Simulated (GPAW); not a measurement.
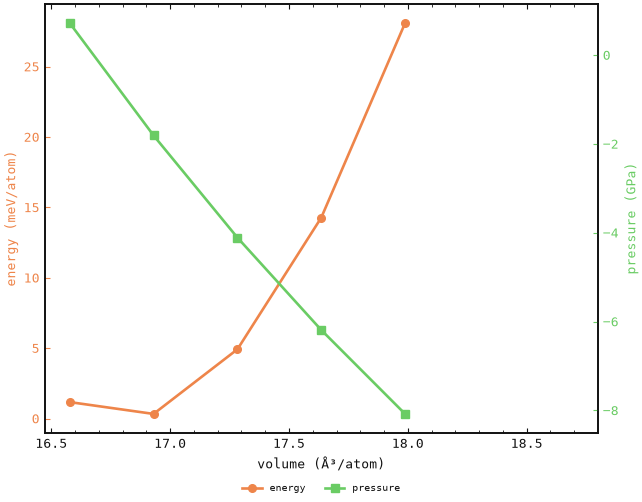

The picture above shows the energy and pressure against volume for Ti, space group P6_3/mmc (No. 194).

Structure:
```xyz
2
Lattice="2.9500 0.0000 0.0000 -1.4750 2.5548 0.0000 0.0000 0.0000 4.6800" Properties=species:S:1:pos:R:3 pbc="T T T"
Ti    1.4750    0.8516    3.5100
Ti    0.0000    1.7032    1.1700
```

Computed with GPAW 26.7.0: PAW DFT in plane waves, on a grid or in atomic orbitals, no spin polarisation; energies at scaled volumes of the given cell, shape and fractions fixed, counted from the fit's minimum, third-order Birch-Murnaghan fit. Level: PBEsol.

- k mesh: 8×8×5
- occupations: Fermi–Dirac
- smearing width: 0.05 eV
- potentials: PAW data sets made by gpaw setup for the functional
- wave cutoff: 600 eV
- program settings: basis pw

The points at volume 18.34 Å³/atom and 18.69 Å³/atom are left out of the plot. What values does the calculation give there?

```csv
volume (Å³/atom),energy (meV/atom),pressure (GPa)
18.34,45.89,-9.79
18.69,67.30,-11.34
```

Keep in mind: shape and atomic fractions are frozen while scaling, which makes layered, chain and framework solids too stiff.

The PBEsol equation of state behind this (2 atoms in its input) took 2.3 min (wall time) on one thread of Arm Neoverse V2. The host was shared with other jobs, which can slow a run.
